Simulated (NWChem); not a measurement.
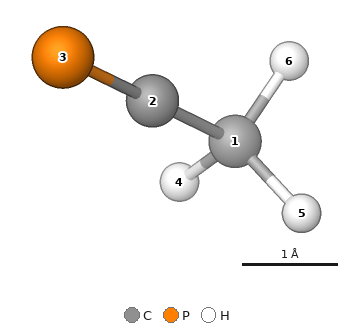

Fig. 1: The structure as given in the input (ball-and-stick view, seen at a tilt; atoms are numbered from 1 in the order of the input).

**Run report: C2H3P, property calculation**

C2H3P (1-phosphapropyne), computed with HSE03 (NWChem form)/jun-cc-pV(D+d)Z, RKS, DKH2, COSMO-KS solvent propanol (NWChem 7.3.0).

The geometry comes from this level: GFN2-xTB.

## The program's output
```
Northwest Computational Chemistry Package (NWChem) 7.3.0
             --------------------------------------------------------

           Job information
           ---------------

    nwchem branch   = 7.3.0
    use scalapack   = T
    input           = nw.nw
    prefix          = nw.
    data base       = ./nw.db
    status          = startup
    nproc           =        1

           Memory information
           ------------------

    heap     =     72089598 doubles =      550.0 Mbytes
    stack    =     72089595 doubles =      550.0 Mbytes
    global   =    144179200 doubles =     1100.0 Mbytes (distinct from heap & stack)
    total    =    288358393 doubles =     2200.0 Mbytes
    verify   = yes
    hardfail = no

           Directory information
           ---------------------

  0 permanent = .
  0 scratch   = .

                                NWChem Input Module
                                -------------------

 Scaling coordinates for geometry "geometry" by  1.889725989
 (inverse scale =  0.529177249)

                             Geometry "geometry" -> ""
                             -------------------------

 Output coordinates in angstroms (scale by  1.889725989 to convert to a.u.)

  No.       Tag          Charge          X              Y              Z
 ---- ---------------- ---------- -------------- -------------- --------------
    1 C                    6.0000    -0.30707000     0.37842000    -0.25297000
    2 C                    6.0000     0.50133000    -0.61154000     0.41209000
    3 P                   15.0000     1.36672000    -1.68300000     1.12657000
    4 H                    1.0000    -1.11586000    -0.10277000    -0.80695000
    5 H                    1.0000     0.29917000     0.95506000    -0.95419000
    6 H                    1.0000    -0.74428000     1.06382000     0.47544000

      Atomic Mass
      -----------

      C                 12.000000
      P                 30.973760
      H                  1.007825

 Effective nuclear repulsion energy (a.u.)      80.7718811376

            Nuclear Dipole moment (a.u.)
            ----------------------------
        X                 Y               Z
 ---------------- ---------------- ----------------
    37.9936779935   -46.7284072525    31.3081675966

            XYZ format geometry
            -------------------
     6
 geometry
 C                    -0.30707000     0.37842000    -0.25297000
 C                     0.50133000    -0.61154000     0.41209000
 P                     1.36672000    -1.68300000     1.12657000
 H                    -1.11586000    -0.10277000    -0.80695000
 H                     0.29917000     0.95506000    -0.95419000
 H                    -0.74428000     1.06382000     0.47544000

 ==============================================================================
                                internuclear distances
 ------------------------------------------------------------------------------
       center one      |      center two      | atomic units |  angstroms
 ------------------------------------------------------------------------------
    2 C                |   1 C                |     2.72267  |     1.44078
    3 P                |   2 C                |     2.93207  |     1.55158
    4 H                |   1 C                |     2.06368  |     1.09205
    5 H                |   1 C                |     2.06296  |     1.09167
    6 H                |   1 C                |     2.06275  |     1.09156
 ------------------------------------------------------------------------------
                         number of included internuclear distances:          5
 ==============================================================================

 ==============================================================================
                                 internuclear angles
 ------------------------------------------------------------------------------
        center 1       |       center 2       |       center 3       |  degrees
 ------------------------------------------------------------------------------
    2 C                |   1 C                |   4 H                |   110.30
    2 C                |   1 C                |   5 H                |   110.36
    2 C                |   1 C                |   6 H                |   110.37
    4 H                |   1 C                |   5 H                |   108.55
    4 H                |   1 C                |   6 H                |   108.58
    5 H                |   1 C                |   6 H                |   108.63
    1 C                |   2 C                |   3 P                |   179.72
 ------------------------------------------------------------------------------
                            number of included internuclear angles:          7
 ==============================================================================

 Summary of "ao basis" -> "" (spherical)
 ------------------------------------------------------------------------------
       Tag                 Description            Shells   Functions and Types
 ---------------- ------------------------------  ------  ---------------------
 *                      jun-cc-pV(D+d)Z               on all atoms

Douglas-Kroll integrals are switched on !

Integrals for the no-pair equation with external-field projection operators
will be computed (Douglas-Kroll-Hess).

                              NWChem Property Module
                              ----------------------

  itol2e modified to match energy
  convergence criterion.

                                 NWChem DFT Module
                                 -----------------

                      Basis "ao basis" -> "ao basis" (spherical)
                      -----
  [basis functions not shown]

 Summary of "ao basis" -> "ao basis" (spherical)
 ------------------------------------------------------------------------------
       Tag                 Description            Shells   Functions and Types
 ---------------- ------------------------------  ------  ---------------------
 C                      jun-cc-pV(D+d)Z              8       18   4s3p1d
 P                      jun-cc-pV(D+d)Z             11       27   5s4p2d
 H                      jun-cc-pV(D+d)Z              3        5   2s1p

 in cosmo_initialize ...

 solvent parameters
 solvname_short: unkn
 solvname_long:  unknown
 dielec:       20.5240

          ---------------
          -cosmo- solvent
          ---------------
 Cosmo: Klamt-Schuurmann, doi: 10.1039/P29930000799
 SES surface, doi: 10.1002/jcc.540151009, ??
 dielectric constant -eps-     =  20.52
 screen = (eps-1)/(eps+1/2)    =   0.92865
 surface charge correction     = scale

  solvent excluded surface
 --------------------------

 ---------- ATOMIC COORDINATES (A.U.) ------------ VDWR(ANG.) --
     1   -0.58027816    0.71511011   -0.47804398     2.000
     2    0.94737633   -1.15564303    0.77873718     2.000
     3    2.58272630   -3.18040884    2.12890861     2.106
     4   -2.10866964   -0.19420714   -1.52491439     1.300
     5    0.56534932    1.80480170   -1.80315764     1.300
     6   -1.40648526    2.01032830    0.89845132     1.300
 number of -cosmo- surface points =      558
 molecular surface =     95.291 angstrom**2
 molecular volume  =     76.556 angstrom**3
 G(cav/disp)       =      1.336 kcal/mol
 -lineq- algorithm             =   0
 solvent radius (ang.)         =   0.500
 atomic radii =
 --------------
    1  6.000  2.000
    2  6.000  2.000
    3 15.000  2.106
    4  1.000  1.300
    5  1.000  1.300
    6  1.000  1.300
 ...... end of -cosmo- initialization ......

  int_init: cando_txs set to always be  F
  Caching 1-el integrals
   Time after variat. SCF:      2.7

     ---------------------------------------------
      Total Density - Mulliken Population Analysis
     ---------------------------------------------

    Atom       Charge   Shell Charges
 -----------   ------   -------------------------------------------------------
    1 C    6     6.47   2.00  0.72  0.39  0.24  2.05  0.99  0.04  0.04
    2 C    6     5.92   2.00  0.78  0.63 -0.24  1.74  0.93  0.02  0.06
    3 P   15    15.15   2.00  2.01  0.97  0.90  0.08  6.00  1.63  1.39  0.07  0.00  0.11
    4 H    1     0.82   0.66  0.13  0.03
    5 H    1     0.82   0.66  0.13  0.03
    6 H    1     0.82   0.66  0.13  0.03
   Time prior to 1st pass:      2.7

           Memory utilization after 1st SCF pass:
           Heap Space remaining (MW):       37.01            37007406
          Stack Space remaining (MW):       72.09            72089004

   convergence    iter        energy       DeltaE   RMS-Dens  Diis-err    time
 ---------------- ----- ----------------- --------- --------- ---------  ------
     COSMO gas phase
 d= 0,ls=0.0,diis     1   -419.9086984254 -5.01D+02  7.98D-03  1.75D-01     7.4
 d= 0,ls=0.0,diis     2   -419.9104625254 -1.76D-03  7.01D-03  1.21D-01    12.0
 d= 0,ls=0.0,diis     3   -419.8744545345  3.60D-02  4.85D-03  3.37D-01    16.9
 d= 0,ls=0.0,diis     4   -419.9291796005 -5.47D-02  4.88D-04  2.85D-03    21.9
 d= 0,ls=0.0,diis     5   -419.9295300624 -3.50D-04  1.56D-04  2.67D-04    26.7
  Resetting Diis
 d= 0,ls=0.0,diis     6   -419.9295664365 -3.64D-05  2.16D-05  5.45D-06    31.6
 d= 0,ls=0.0,diis     7   -419.9295670898 -6.53D-07  1.38D-05  1.56D-07    36.4
 d= 0,ls=0.0,diis     8   -419.9295668655  2.24D-07  1.04D-05  1.54D-06    41.3
 d= 0,ls=0.0,diis     9   -419.9295671154 -2.50D-07  1.46D-06  2.96D-08    46.2
 d= 0,ls=0.0,diis    10   -419.9295671193 -3.83D-09  2.78D-07  1.34D-09    51.1

           Memory utilization after 1st SCF pass:
           Heap Space remaining (MW):       37.01            37005142
          Stack Space remaining (MW):       72.09            72089004

   convergence    iter        energy       DeltaE   RMS-Dens  Diis-err    time
 ---------------- ----- ----------------- --------- --------- ---------  ------
     COSMO solvation phase
 d= 0,ls=0.0,diis     1   -419.9323134277 -2.75D-03  1.62D-03  1.11D-03    56.8
 d= 0,ls=0.0,diis     2   -419.9325799835 -2.67D-04  5.58D-04  1.17D-03    62.4
 d= 0,ls=0.0,diis     3   -419.9326527438 -7.28D-05  2.85D-04  9.41D-04    68.0
 d= 0,ls=0.0,diis     4   -419.9327895435 -1.37D-04  8.06D-05  9.12D-05    73.6
 d= 0,ls=0.0,diis     5   -419.9328009747 -1.14D-05  1.53D-05  2.23D-06    79.3
 d= 0,ls=0.0,diis     6   -419.9328012055 -2.31D-07  4.71D-06  2.39D-07    84.9
 d= 0,ls=0.0,diis     7   -419.9328012439 -3.84D-08  5.41D-07  2.76D-09    90.5

         Total DFT energy =     -419.932801243860
      One electron energy =     -737.361399760727
           Coulomb energy =      271.474153936954
    Exchange-Corr. energy =      -35.021536550776
 Nuclear repulsion energy =       80.771881137622

             COSMO energy =        0.204099993068

 Numeric. integr. density =       30.000000317396

     Total iterative time =     87.9s

                                   COSMO solvation results
                                   -----------------------

                 gas phase energy =      -419.929567119282
                 sol phase energy =      -419.932801243860
 (electrostatic) solvation energy =         0.003234124578 (    2.03 kcal/mol)

     ---------------------------------------------
      Total Density - Mulliken Population Analysis
     ---------------------------------------------

    Atom       Charge   Shell Charges
 -----------   ------   -------------------------------------------------------
    1 C    6     6.51   2.01  0.66  0.38  0.38  2.14  0.86  0.03  0.05
    2 C    6     5.81   2.01  0.72  0.61 -0.38  1.90  0.86  0.03  0.06
    3 P   15    15.17   2.00  2.02  0.95  0.91  0.09  6.01  1.72  1.32  0.05  0.00  0.11
    4 H    1     0.84   0.74  0.07  0.03
    5 H    1     0.84   0.74  0.07  0.03
    6 H    1     0.84   0.74  0.07  0.03

     -------------------------------------------
      Total Density - Lowdin Population Analysis
     -------------------------------------------

    Atom       Charge   Shell Charges
 -----------   ------   -------------------------------------------------------
    1 C    6     6.20   1.87  0.54  0.34  0.07  1.90  1.18  0.14  0.16
    2 C    6     6.38   1.89  0.65  0.40  0.09  1.70  1.24  0.26  0.15
    3 P   15    14.75   2.00  1.77  0.91  0.61  0.14  5.93  1.67  1.39  0.16  0.00  0.16
    4 H    1     0.89   0.59  0.21  0.08
    5 H    1     0.89   0.59  0.21  0.08
    6 H    1     0.89   0.59  0.21  0.08

          ----------------------------
          Mulliken population analysis
          ----------------------------
  int_init: cando_txs set to always be  F

 Total      S,P,D,... shell population
 --------------------------------
    Atom          S        P        D
 --------------------------------------------------------------------------------------
     1 C      3.43134   3.03145   0.04830
     2 C      2.96901   2.78636   0.05539
     3 P      5.96787   9.09008   0.11347
     4 H      0.80496   0.03081   0.00000
     5 H      0.80468   0.03081   0.00000
     6 H      0.80465   0.03082   0.00000

          ----- Total      gross population on atoms ----

              1  C    6.0     6.51110
              2  C    6.0     5.81076
              3  P   15.0    15.17142
              4  H    1.0     0.83576
              5  H    1.0     0.83549
              6  H    1.0     0.83547

          ----- Bond indices -----
  1- 1   0.00000  1- 2   0.72681  1- 3   0.02897  1- 4   0.96890  1- 5   0.96915  1- 6   0.96927
  2- 1   0.72681  2- 2   0.00000  2- 3   2.79898  2- 4  -0.04484  2- 5  -0.04515  2- 6  -0.04519
  3- 1   0.02897  3- 2   2.79898  3- 3   0.00000  3- 4   0.02898  3- 5   0.02904  3- 6   0.02899
  4- 1   0.96890  4- 2  -0.04484  4- 3   0.02898  4- 4   0.00000  4- 5  -0.00959  4- 6  -0.00957
  5- 1   0.96915  5- 2  -0.04515  5- 3   0.02904  5- 4  -0.00959  5- 5   0.00000  5- 6  -0.00958
  6- 1   0.96927  6- 2  -0.04519  6- 3   0.02899  6- 4  -0.00957  6- 5  -0.00958  6- 6   0.00000

 Large bond indices
 ------------------
  1   C -  2   C    0.72681
  1   C -  4   H    0.96890
  1   C -  5   H    0.96915
  1   C -  6   H    0.96927
  2   C -  3   P    2.79898

                                                                Free electrons             Valency
                              Number of         Sum of          + Bond indices         - Bond indices
                Valency     Free electrons    Bond indices     =Mulliken charge     = Net spin population
     1  C       3.66310        2.84800          3.66310           6.51110                -0.00000
     2  C       3.39061        2.42015          3.39061           5.81076                -0.00000
     3  P       2.91496       12.25646          2.91496          15.17142                -0.00000
     4  H       0.93388       -0.09812          0.93388           0.83576                -0.00000
     5  H       0.93387       -0.09838          0.93387           0.83549                -0.00000
     6  H       0.93393       -0.09846          0.93393           0.83547                -0.00000
  int_init: cando_txs set to always be  F

          ---------------------------------------------
          Electrostatic potential/diamagnetic shielding
          ---------------------------------------------

 1 a.u. = 9.07618 esu/cm ( or statvolts )
   Point      X         Y         Z     Total Potential(a.u.)   Diamagnetic shielding(a.u.)
    1 C   -0.58028   0.71511  -0.47804     -14.730783            21.031941
    2 C    0.94738  -1.15564   0.77874     -14.724549            22.813711
    3 P    2.58273  -3.18041   2.12891     -54.191014            57.765390
    4 H   -2.10867  -0.19421  -1.52491      -1.073694             8.337172
    5 H    0.56535   1.80480  -1.80316      -1.073835             8.335067
    6 H   -1.40649   2.01033   0.89845      -1.073804             8.335513

 Task  times  cpu:       90.6s     wall:       90.6s
 Total times  cpu:       90.6s     wall:       90.6s
```

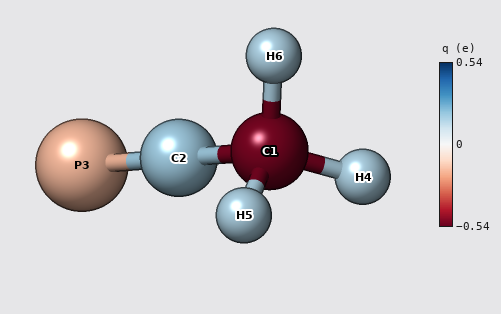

Fig. 2: Mulliken charges, as the colour of each atom (ball-and-stick view, seen at a tilt; atoms are numbered from 1 in the order of the input). By element: C −0.51 to +0.19, P −0.17 and H +0.16 e.

This output came from the following input.

## Input
```
start nw
memory total 2200 mb

geometry units angstrom noautosym nocenter noautoz
   load format xyz nw.xyz
end

basis spherical bse
   * library "jun-cc-pV(D+d)Z"
end

relativistic
   douglas-kroll dkh
end

cosmo
   dielec 20.524
   do_cosmo_ks true
end

dft
   xc hse03
   grid coarse
   mulliken
   print low
end

property
   esp
   mulliken
end

task dft property
```

## File nw.xyz
```
6

C     -0.307070     0.378420    -0.252970
C      0.501330    -0.611540     0.412090
P      1.366720    -1.683000     1.126570
H     -1.115860    -0.102770    -0.806950
H      0.299170     0.955060    -0.954190
H     -0.744280     1.063820     0.475440
```

Launch command:
```bash
nwchem nw.nw > nw.out
```

## Key numbers

| quantity | value |
| --- | --- |
| outcome | converged |
| total energy | −419.932801 hartree |
| solvation energy | −0.003234 hartree |
| hardware | 1 thread of AMD EPYC (Zen 3), 24 GiB of memory available, shared host |
| wall time | 91 s |
| peak memory | 0.11 GiB |
